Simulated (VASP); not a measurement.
# BiRu: structure and properties in VASP, part 3 of 4

Wanted: the relaxed cell of BiRu and its properties. The cell is invented: it takes the structure of COD entry 1538201, LuPd (space group 221 there), with all of its atoms replaced by other elements, volume scaled by an estimate. It may not be a known or stable phase.

VASP 6.6.1; PBE with D3; plane waves and PAW (Bi_d, Ru_pv); invented cell.

Still holding for the runs below: This run has no spin polarisation. Its electron count is odd, so without a moment it is a metal by construction.

So far. Step 3 (Full relaxation (PBE + D3)): It ends with forces that vanish by symmetry and a pressure of -0.01 GPa. Step 4 (Density, ELF and potential (PBE + D3)): In this run the pressure is -0.01 GPa, small enough to go on. The relaxed cell has a = 3.360 Å (conventional setting).

## 5. Bands along the symmetry lines (PBE + D3)

The mesh alone shows little of the dispersion and can miss band extrema, so KPOINTS_OPT adds a path through the symmetry points after the self-consistent cycle.

Contents of INCAR:

```
SYSTEM = BiRu
PREC = Accurate
ENCUT = 400
EDIFF = 1E-06
NELM = 100
ISMEAR = 0
SIGMA = 0.05
LREAL = .FALSE.
ALGO = Normal
GGA = PE
IVDW = 11
NBANDS = 26
LORBIT = 11
LWAVE = .FALSE.
LCHARG = .FALSE.
```

Contents of POSCAR:

```
BiRu
1.0
    3.3595797167      0.0000000000      0.0000000000
    0.0000000000      3.3595797167      0.0000000000
    0.0000000000      0.0000000000      3.3595797167
Bi Ru
1 1
Direct
    0.0000000000      0.0000000000      0.0000000000
    0.5000000000      0.5000000000      0.5000000000
```

Contents of KPOINTS:

```
Automatic mesh
0
Gamma
8 8 8
0 0 0
```

Contents of KPOINTS_OPT:

```
Line mode
16
Line-mode
Reciprocal
  0.00000000   0.00000000   0.00000000 GAMMA
  0.00000000   0.50000000   0.00000000 X

  0.00000000   0.50000000   0.00000000 X
  0.50000000   0.50000000   0.00000000 M

  0.50000000   0.50000000   0.00000000 M
  0.00000000   0.00000000   0.00000000 GAMMA

  0.00000000   0.00000000   0.00000000 GAMMA
  0.50000000   0.50000000   0.50000000 R

  0.50000000   0.50000000   0.50000000 R
  0.00000000   0.50000000   0.00000000 X

  0.50000000   0.50000000   0.00000000 M
  0.50000000   0.50000000   0.50000000 R
```

PAW data sets: Bi_d and Ru_pv (PBE family, release 64).

The run is started by

```console
> mpirun -np 1 vasp_std
```

Log:

```text
[... set-up lines as in an earlier step ...]
 entering main loop
       N       E                     dE             d eps       ncg     rms          rms(c)
DAV:   1     0.264404026712E+03    0.26440E+03   -0.13053E+04  1910   0.117E+03
DAV:   2     0.283176077627E+01   -0.26157E+03   -0.25004E+03  1848   0.362E+02
DAV:   3    -0.118848033807E+02   -0.14717E+02   -0.14526E+02  2274   0.907E+01
DAV:   4    -0.122108007633E+02   -0.32600E+00   -0.32527E+00  2330   0.133E+01
DAV:   5    -0.122213241354E+02   -0.10523E-01   -0.10520E-01  2380   0.244E+00    0.664E+00
DAV:   6    -0.120900341209E+02    0.13129E+00   -0.76917E-01  2200   0.598E+00    0.266E+00
DAV:   7    -0.120433505957E+02    0.46684E-01   -0.24194E-01  2380   0.324E+00    0.219E+00
DAV:   8    -0.120289498554E+02    0.14401E-01   -0.53047E-02  2240   0.187E+00    0.260E-01
DAV:   9    -0.120282974921E+02    0.65236E-03   -0.26534E-03  2284   0.552E-01    0.344E-02
DAV:  10    -0.120282947825E+02    0.27096E-05   -0.65424E-05  2382   0.564E-02    0.205E-02
DAV:  11    -0.120282973429E+02   -0.25603E-05   -0.66024E-06  2454   0.240E-02    0.324E-03
DAV:  12    -0.120282972955E+02    0.47310E-07   -0.54486E-07  1256   0.684E-03
   1 F= -.12909627E+02 E0= -.12906608E+02  d E =-.603835E-02
 Start KPOINTS_OPT (optional k-point list driver)
k-point batch [1-35\96]
       N       E                     dE             ncg
DAV:   1     0.267497880324E+04   -0.19148E+05     1908
DAV:   2    -0.658628934054E+04   -0.92613E+04     1874
DAV:   3    -0.712914478882E+04   -0.54286E+03     2218
DAV:   4    -0.714166392829E+04   -0.12519E+02     2320
DAV:   5    -0.714209332626E+04   -0.42940E+00     2302
DAV:   6    -0.714210774257E+04   -0.14416E-01     2394
DAV:   7    -0.714210789988E+04   -0.15731E-03     2458
DAV:   8    -0.714210790254E+04   -0.26576E-05     1694
DAV:   9    -0.714210790283E+04   -0.28926E-06     1674
[...]
k-point batch [71-96\96]
       N       E                     dE             ncg
DAV:   1     0.119502210981E+05   -0.24105E+05     1378
DAV:   2     0.515237281029E+04   -0.67978E+04     1410
DAV:   3     0.477796095471E+04   -0.37441E+03     1678
DAV:   4     0.476973301938E+04   -0.82279E+01     1692
DAV:   5     0.476945054071E+04   -0.28248E+00     1792
DAV:   6     0.476944132951E+04   -0.92112E-02     1790
DAV:   7     0.476944121274E+04   -0.11677E-03     1902
DAV:   8     0.476944121184E+04   -0.90031E-06     1280
```

Elapsed: 67 s, on 1 MPI rank of AMD EPYC 7R43, shared host; peak memory 0.14 GiB.

Parts of OUTCAR (step 5):

```text
   k-points           NKPTS =     35   k-points in BZ     NKDIM =     35   number of bands    NBANDS=     26

   NELECT =      29.0000    total number of electrons

 E-fermi :  11.6601

 k-point     2 :       0.1250    0.0000    0.0000
  band No.  band energies     occupation
    ...
     11       8.6222      2.00000
     12      10.3409      2.00000
     13      10.3409      2.00000
     14      10.8280      2.00000
     15      11.6281      1.63429
     16      13.5779      0.00000
     17      13.5779      0.00000
     18      17.1274      0.00000
     19      20.7661      0.00000
     20      21.8798      0.00000
    ...

 Edisp (eV)   -0.88133

  Total      -0.00280    -0.00280    -0.00280    -0.00000     0.00000     0.00000
  in kB      -0.11838    -0.11838    -0.11838    -0.00000     0.00000     0.00000
  external pressure =       -0.12 kB  Pullay stress =        0.00 kB

  FREE ENERGIE OF THE ION-ELECTRON SYSTEM (eV)
  ---------------------------------------------------
  free  energy   TOTEN  =       -12.9096273020 eV

  energy  without entropy=      -12.9035889503  energy(sigma->0) =      -12.90660813

[... 10 parts as in an earlier step ...]

[... 7 further parts left out ...]
```

Spin-orbit coupling is off here; with elements this heavy it splits and shifts levels by tenths of an eV or more.

This step gave:

```yaml
bands: 26
pressure: -0.01184 GPa
```

Electronic bands along the path, in eV, zero at the Fermi level; # counts the bands kept:

```csv
point,#3,#4,#5,#6,#7,#8,#9,#10
Γ,-3.06,-0.82,-0.82,-0.82,1.16,1.16,1.16,4.31
X,-2.89,-2.68,-2.68,-0.89,0.15,6.23,6.23,6.79
M,-4.46,-2.88,-1.51,-1.51,-0.02,0.04,2.65,4.58
Γ,-3.06,-0.82,-0.82,-0.82,1.16,1.16,1.16,4.31
R,-5.53,-5.53,0.04,0.04,2.79,2.79,2.79,3.62
X,-2.89,-2.68,-2.68,-0.89,0.15,6.23,6.23,6.79
jump to M,-4.46,-2.88,-1.51,-1.51,-0.02,0.04,2.65,4.58
R,-5.53,-5.53,0.04,0.04,2.79,2.79,2.79,3.62
```

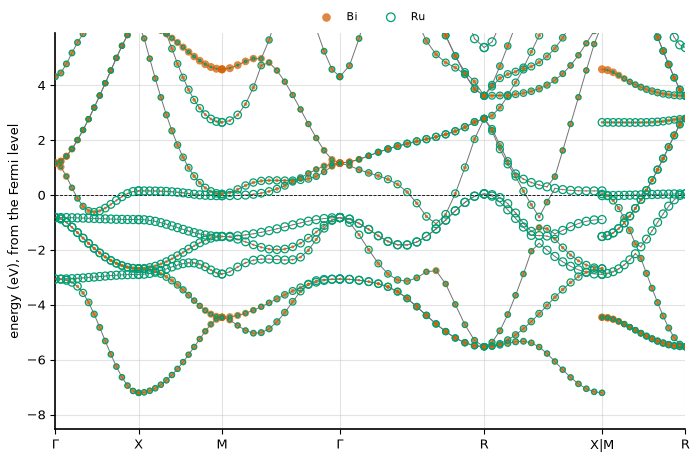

Electronic bands along the path; dots are coloured as in the legend, and their area grows with the weight.

There is no gap at this level.

## 6. Density of states (PBE + D3)

Here the states are counted by energy and projected on the atoms. The mesh is finer than in the run before.

INCAR, as its differences from that of step 5:

```diff
@@ -5,3 +5,3 @@
 NELM = 100
-ISMEAR = 0
+ISMEAR = -5
 SIGMA = 0.05
@@ -15 +15,2 @@
 LCHARG = .FALSE.
+NEDOS = 2001
```

POSCAR is that of step 5.

Contents of KPOINTS:

```
Automatic mesh
0
Gamma
12 12 12
0 0 0
```

The run is started by

```console
> mpirun -np 1 vasp_std
```

Log:

```text
[... set-up lines as in an earlier step ...]
 entering main loop
       N       E                     dE             d eps       ncg     rms          rms(c)
DAV:   1     0.269673481783E+03    0.26967E+03   -0.13199E+04  4568   0.117E+03
DAV:   2     0.262402508476E+01   -0.26705E+03   -0.25569E+03  4498   0.362E+02
DAV:   3    -0.118778422212E+02   -0.14502E+02   -0.14335E+02  5342   0.896E+01
DAV:   4    -0.122023699952E+02   -0.32453E+00   -0.32387E+00  5620   0.133E+01
DAV:   5    -0.122133379573E+02   -0.10968E-01   -0.10962E-01  5656   0.243E+00    0.661E+00
DAV:   6    -0.120842655198E+02    0.12907E+00   -0.70364E-01  5274   0.581E+00    0.268E+00
DAV:   7    -0.120410619603E+02    0.43204E-01   -0.25545E-01  5716   0.316E+00    0.220E+00
DAV:   8    -0.120266299098E+02    0.14432E-01   -0.51584E-02  5476   0.183E+00    0.261E-01
DAV:   9    -0.120260337162E+02    0.59619E-03   -0.25297E-03  5554   0.569E-01    0.343E-02
DAV:  10    -0.120260352115E+02   -0.14953E-05   -0.42498E-05  6334   0.581E-02    0.198E-02
DAV:  11    -0.120260359986E+02   -0.78715E-06   -0.66690E-06  6006   0.238E-02
   1 F= -.12907366E+02 E0= -.12907366E+02  d E =0.000000E+00
 -----------------------------------------------------------------------------
|                                                                             |
|           W    W    AA    RRRRR   N    N  II  N    N   GGGG   !!!           |
|           W    W   A  A   R    R  NN   N  II  NN   N  G    G  !!!           |
|           W    W  A    A  R    R  N N  N  II  N N  N  G       !!!           |
|           W WW W  AAAAAA  RRRRR   N  N N  II  N  N N  G  GGG   !            |
|           WW  WW  A    A  R   R   N   NN  II  N   NN  G    G                |
|           W    W  A    A  R    R  N    N  II  N    N   GGGG   !!!           |
|                                                                             |
|     Tetrahedron method does not include variations of the Fermi             |
|     occupations, so forces and stress will be inaccurate. We suggest        |
|     using a different smearing scheme ISMEAR = 1 or 2 for metals in         |
|     relaxations.                                                            |
|                                                                             |
 -----------------------------------------------------------------------------
```

Elapsed: 59 s, on 1 MPI rank; peak memory 0.15 GiB.

Parts of OUTCAR (step 6):

```text
   k-points           NKPTS =     84   k-points in BZ     NKDIM =     84   number of bands    NBANDS=     26

   NELECT =      29.0000    total number of electrons

 E-fermi :  11.7025

 k-point     1 :       0.0000    0.0000    0.0000
  band No.  band energies     occupation
    ...
     10       8.6162      2.00000
     11       8.6162      2.00000
     12      10.8599      2.00000
     13      10.8599      2.00000
     14      10.8599      2.00000
     15      12.8157      0.00000
     16      12.8157      0.00000
     17      12.8157      0.00000
     18      15.9731      0.00000
     19      21.1046      0.00000
    ...

 Edisp (eV)   -0.88133

  Total      -0.03915    -0.03915    -0.03915     0.00000    -0.00000     0.00000
  in kB      -1.65408    -1.65408    -1.65408     0.00000    -0.00000     0.00000
  external pressure =       -1.65 kB  Pullay stress =        0.00 kB

  FREE ENERGIE OF THE ION-ELECTRON SYSTEM (eV)
  ---------------------------------------------------
  free  energy   TOTEN  =       -12.9073660050 eV

  energy  without entropy=      -12.9073660050  energy(sigma->0) =      -12.90736601

[... 7 parts as in an earlier step ...]

[... 10 further parts left out ...]
```

The DOS at the Fermi level is high for the number of transition-metal atoms. It is one value on this mesh and may be a narrow spike; if it stands, a magnetic instability is possible, which a run without spin can't show. With tetrahedra the forces and stress of a metal are not exact derivatives of the energy.

Numbers from this step:

```
SCF cycles             : 11
irreducible k-points   : 84
Fermi energy           : 11.70 eV
pressure               : -0.1654 GPa
DOS at the Fermi level : 4.281 states/eV/cell
```

The density of states has structure finer than the step of the table below, so its rows give means over 2 eV, whole bins alone (the curve runs from -12.0 to 8.00 eV). Peaks (eV: height): total -3.1: 2.36, -2.4: 6.60, -1.4: 5.95, 0.1: 7.39; Ru d -3.1: 1.49, -2.4: 4.31, -1.4: 4.77, 0.1: 5.78; Bi p -5.2: 0.63, -2.4: 0.459, 3.6: 0.408, 4.6: 0.533; Bi s 0.1: 0.213.

States under -12.0 eV and over 8.0 eV are left out. The density of states by energy, zero at the Fermi level; means over each step; values in states/eV/cell:

```csv
energy (eV),total,Ru d,Bi p,Bi s
-10,0.186,0.0106,0.00358,0.131
-8,0.00598,4.2e-4,0.00157,4.0e-4
-6,0.727,0.124,0.210,0.00871
-4,1.27,0.477,0.278,0.0148
-2,2.79,1.96,0.165,0.0254
0,1.68,1.17,0.119,0.0733
2,0.682,0.253,0.157,0.0276
4,1.22,0.329,0.361,0.00738
6,0.655,0.0855,0.124,0.0104
```

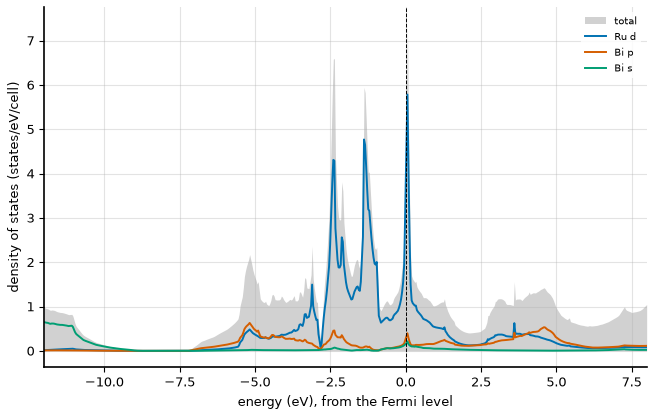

Density of states against energy.

The finer mesh and the other smearing move the Fermi level by +0.04 eV from the 8×8×8 run, a small shift, which tests the Fermi level alone. Of the states within 0.3 eV of the Fermi level, the largest shares in the PAW spheres are Ru d 74 % and Bi p 6 %. The rest lies in smaller channels or between the spheres.

## 7. Bands along the symmetry lines (PBE + D3), changed input

The mesh alone shows little of the dispersion and can miss band extrema, so KPOINTS_OPT adds a path through the symmetry points after the self-consistent cycle. Some settings are moved from the usual, to see what they do.

Contents of INCAR:

```
SYSTEM = BiRu
PREC = Low
ENCUT = 400
EDIFF = 1E-06
NELM = 100
ISMEAR = 0
SIGMA = 0.05
LREAL = .FALSE.
ALGO = Normal
GGA = PE
IVDW = 11
NBANDS = 26
LORBIT = 11
LWAVE = .FALSE.
LCHARG = .FALSE.
ISYM = 1
```

POSCAR is that of step 6.

Contents of KPOINTS:

```
Automatic mesh
0
Monkhorst-Pack
8 8 8
0 0 0
```

KPOINTS_OPT is that of step 5.

The run is started by

```console
> mpirun -np 1 vasp_std
```

Log:

```text
[... set-up lines as in an earlier step ...]
 entering main loop
       N       E                     dE             d eps       ncg     rms          rms(c)
DAV:   1     0.275439646777E+03    0.27544E+03   -0.13209E+04  1076   0.119E+03
DAV:   2     0.408695018707E+01   -0.27135E+03   -0.25965E+03  1050   0.369E+02
DAV:   3    -0.118279084648E+02   -0.15915E+02   -0.15660E+02  1292   0.934E+01
DAV:   4    -0.122050538861E+02   -0.37715E+00   -0.37625E+00  1356   0.141E+01
DAV:   5    -0.122174911100E+02   -0.12437E-01   -0.12433E-01  1296   0.257E+00    0.664E+00
DAV:   6    -0.120871265670E+02    0.13036E+00   -0.80427E-01  1204   0.605E+00    0.265E+00
DAV:   7    -0.120385653760E+02    0.48561E-01   -0.26439E-01  1360   0.327E+00    0.219E+00
DAV:   8    -0.120255042341E+02    0.13061E-01   -0.47881E-02  1296   0.176E+00    0.280E-01
DAV:   9    -0.120248786972E+02    0.62554E-03   -0.24743E-03  1338   0.553E-01    0.293E-02
DAV:  10    -0.120248840729E+02   -0.53758E-05   -0.35168E-05  1256   0.436E-02    0.189E-02
DAV:  11    -0.120248855366E+02   -0.14637E-05   -0.71259E-06  1428   0.247E-02    0.264E-03
DAV:  12    -0.120248857592E+02   -0.22254E-06   -0.51578E-07   742   0.859E-03
   1 F= -.12906216E+02 E0= -.12903502E+02  d E =-.542786E-02
 Start KPOINTS_OPT (optional k-point list driver)
k-point batch [1-20\96]
       N       E                     dE             ncg
DAV:   1     0.143402010643E+04   -0.71409E+04     1136
DAV:   2    -0.377462333971E+04   -0.52086E+04     1056
DAV:   3    -0.406505077475E+04   -0.29043E+03     1290
DAV:   4    -0.407159900476E+04   -0.65482E+01     1272
DAV:   5    -0.407180594268E+04   -0.20694E+00     1384
DAV:   6    -0.407181257591E+04   -0.66332E-02     1360
DAV:   7    -0.407181265870E+04   -0.82790E-04     1394
DAV:   8    -0.407181265939E+04   -0.68767E-06      966
[...]
k-point batch [81-96\96]
       N       E                     dE             ncg
DAV:   1     0.409942339934E+04   -0.15995E+05      880
DAV:   2     0.172625793987E+02   -0.40822E+04      848
DAV:   3    -0.197599773155E+03   -0.21486E+03     1030
DAV:   4    -0.202250848357E+03   -0.46511E+01     1054
DAV:   5    -0.202424053907E+03   -0.17321E+00     1150
DAV:   6    -0.202428592657E+03   -0.45387E-02     1110
DAV:   7    -0.202428659876E+03   -0.67219E-04     1204
DAV:   8    -0.202428660303E+03   -0.42646E-06      784
```

It took 32 s on 1 MPI rank; peak memory 0.11 GiB.

(Part 3 of 4 ends here.)

[Lines on the potential files, build, host, timing and source positions are cut from VASP's logs without a mark.]

[Logs are printed without paths, hosts, clocks, repeated set-up lines and the standing remarks that a program may print on its own settings, such as how far it seeks lower states.]

[Hosts, paths, dates, database ids (printed as entryN), source tags and the programs' standing remarks are cut or masked in the printed files.]

[A measured line is paired with the nearest computed mode of its activity, which favours agreement.]

[In band tables of VASP the shares of atoms and orbitals are scaled to a sum of 1 inside the atoms' spheres.]
